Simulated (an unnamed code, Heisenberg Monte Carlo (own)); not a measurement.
# From J_ij to an ordering temperature, by hand: KMnF3

Task: from a short table of exchange couplings for KMnF3, derive the molecular field and what follows from it.

Calculated with the unnamed code; PBEsol with U = 4 eV on Mn d; plane-wave spin-polarised DFT, collinear, default PAW files, exchange couplings from one run's states.

In doubt: couplings from runs with rigid moments are approximate, which bears on exchange couplings and what follows from them.

## (1) Starting point

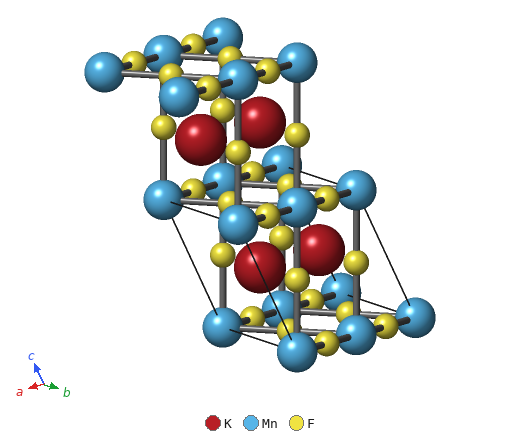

The cell as given, slightly off an axis (potassium red, manganese blue, fluorine yellow). 1×1×2 cells are drawn. Some periodic images of atoms are drawn too.

## (2) The couplings

Contents of input.yaml:

```yaml
crystal:
  lattice:
    - [8.3786, 0.0, 0.0]
    - [4.1893, 4.1893, 0.0]
    - [4.1893, 0.0, 4.1893]
  atoms:
    - { symbol: K, position: [0.75, 0.5, 0.5] }
    - { symbol: K, position: [0.25, 0.5, 0.5] }
    - { symbol: Mn, position: [0.0, 0.0, 0.0], spin: 4.2 }
    - { symbol: Mn, position: [0.5, 0.0, 0.0], spin: -4.2 }
    - { symbol: F, position: [0.25, 0.0, 0.0] }
    - { symbol: F, position: [0.75, 0.0, 0.0] }
    - { symbol: F, position: [0.75, 0.5, 0.0] }
    - { symbol: F, position: [0.25, 0.5, 0.0] }
    - { symbol: F, position: [0.75, 0.0, 0.5] }
    - { symbol: F, position: [0.25, 0.0, 0.5] }
magnetization:
  spin_polarized: true
kpoints:
  mp_grid: { grid: [4, 8, 8] }
  band_path:
    path:
      - [0.0, 0.0, 0.0]
      - [0.0, 0.5, 0.0]
      - [0.25, 0.625, 0.25]
      - [0.75, 0.75, 0.375]
      - [0.0, 0.0, 0.0]
      - [0.5, 0.5, 0.5]
      - [0.5, 0.75, 0.25]
    npoints: 11
hamiltonian:
  xc: pbesol
  hubbard:
    sites: [{ species: Mn, l: d, u_eff: 4.0, starting_ns: occupation_matrices }]
scf:
  occupations: { method: fermi_dirac, width: 0.1 }
  lower_state_search: "off"
output:
  write_bands: true
  eigenstates:
    nscf_kmesh: { grid: [4, 8, 8] }
    top_band: c90
    exchange_couplings: { magnetic: [{ species: Mn }] }
checkpoint:
  read: ground.run
```

The run is started by

```sh
> dft run input.yaml --threads 4 --pin off --max-ram 15360MiB --backend cpu --events-out ev --progress --plain --runs-dir out
```

Numbers of over 12 decimals in the logs are rounded to 6 here.

What it wrote:

```text
[...]
k-point 1 ↑: bands = [... 41 lower, 3.3015, 3.3015, 4.7351, 4.7545, 9.0294, 10.9335, 10.9335, 10.9421, ... 11 higher]
  k-point 2 ↑: bands = [... 41 lower, 3.4319, 3.4319, 4.6965, 4.7362, 9.6924, 10.9460, 10.9460, 10.9545, ... 11 higher]
  k-point 18 ↓: bands = [... 41 lower, 3.4173, 3.4173, 4.8307, 4.8307, 10.8978, 10.9118, 10.9440, 10.9440, ... 11 higher]
Occupation matrices written to <dir>
[key lines of the parts left out:]
SCF converged after 13 iterations
Magnetization: 0.0000 μB (45.0000 up, 45.0000 down)
Free energy (F): -15579.452559 eV
Fermi energy:    7.053761 eV
```

Run time: 3.9 min. Hardware: 4 threads of Arm Neoverse V1, shared host; peak memory 2.2 GiB.

This run about the antiferromagnetic state, at constrained moments, gave the couplings below. The convention is E = −Σ J_ij e_i·e_j over ordered pairs of unit vectors, so every pair counts twice and J > 0 favours parallel moments. The Mn atoms that carry the moments see the same couplings, so one of them stands for all; s is +1 for neighbours whose moment is parallel in this state and −1 for opposed ones.

| distance (Å) | neighbours z | s | J (meV) |
| --- | --- | --- | --- |
| 4.19 | 6 | -1 | -2.56 |
| 5.92 | 12 | +1 | -0.0279 |

Shells beyond 5.92 Å are left out: from this cut on the running sum stays, over the next shells, within 2.5 % of the sum out to 10.3 Å, so closeness to the program's value is partly built in; the exercise shows the formula.

## (3) The molecular field

In mean field each spin sees h = 2 J₀ m along its own direction, with J₀ = Σ z s J (the 2 comes from counting each pair twice). For classical unit spins m = coth x − 1/x with x = h/k_BT, which is x/3 for small x, so order sets in at k_BT = 2 J₀/3.

| distance (Å) | z × s × J | term (meV) | running J₀ (meV) | 2 J₀/3k_B (K) |
| --- | --- | --- | --- | --- |
| 4.19 | 6 × (-1) × (-2.56) | 15.4 | 15.4 | 119 |
| 5.92 | 12 × (+1) × (-0.0279) | -0.335 | 15.0 | 116 |

With k_B = 0.08617 meV/K: T = 2 × 15.03 / (3 × 0.08617) = 116 K. The program, summing all shells, gives 117 K.

## (4) Energies of other orders

The energy of a collinear order is −Σ z s J a spin, with the signs s of that order. Summed by program over every pair out to 10.3 Å, against the free energies of self-consistent runs at a smearing of 0.1 eV (meV a magnetic atom, above «antiferro q=(1/2,1/2,1/2) +−»; q in fractions of the reciprocal vectors of the smallest cell):

| typed order | from the couplings | self-consistent | largest moment (μB) |
| --- | --- | --- | --- |
| antiferro q=(0,1/2,1/2) +− | 9.81 | 8.74 | 4.19 |
| antiferro q=(0,0,1/2) +− | 20.0 | 18.5 | 4.20 |
| ferro + | 30.7 | 29.0 | 4.21 |

## (5) What came out

* J₀ from the table: 15.0 meV
* mean-field temperature by hand: 116 K
* mean-field temperature of the program: 117 K

In words: The table gives J₀ = 15.0 meV and a mean-field temperature of 116 K, 0.30 % from the program's value. Summed by distance, the neighbours at 4.19 Å support the order most, with 15.4 meV. The couplings miss the energies of the other orders by up to 12 %; leaving out the last 1 Å of pairs moves the sums by under 0.01 meV. Fluctuations lower the estimate: 76.3 K by Tyablikov, 81.4 K by Monte Carlo (own code), smoothed heat-capacity peak and 89.2 K by its susceptibility peak, against 117 K in mean field.

What this leaves open: In sibling runs with other settings (the Hubbard U, the kind of rotation, the functional and Hund's J; 1 of 7 at rigid moments) the mean-field temperature, where this order stays the lowest by its couplings, runs from 80.2 to 305 K. This exercise is set only for crystals whose listed pairs give the program's mean-field value within 4 %, so that agreement is no test of the method. Temperatures are for classical spins of fixed length. The cell is a database entry; whether it is the phase that this substance takes at low temperature was not checked, so the results belong to this structure alone. The program's own search for lower states was off in the run that this rests on.

[Logs and program files are shortened in this print: banners, set-up blocks, solver, clock and traceback lines can be left out without a mark of their own.]

[Logs are printed without paths, hosts, clocks, repeated set-up lines and the standing remarks that a program may print on its own settings, such as how far it seeks lower states.]

[Hosts, paths, dates, database ids (printed as entryN), source tags and the programs' standing remarks are cut or masked in the printed files.]

[Where a cell is said to come from a database of computed structures, the database is the Materials Project.]
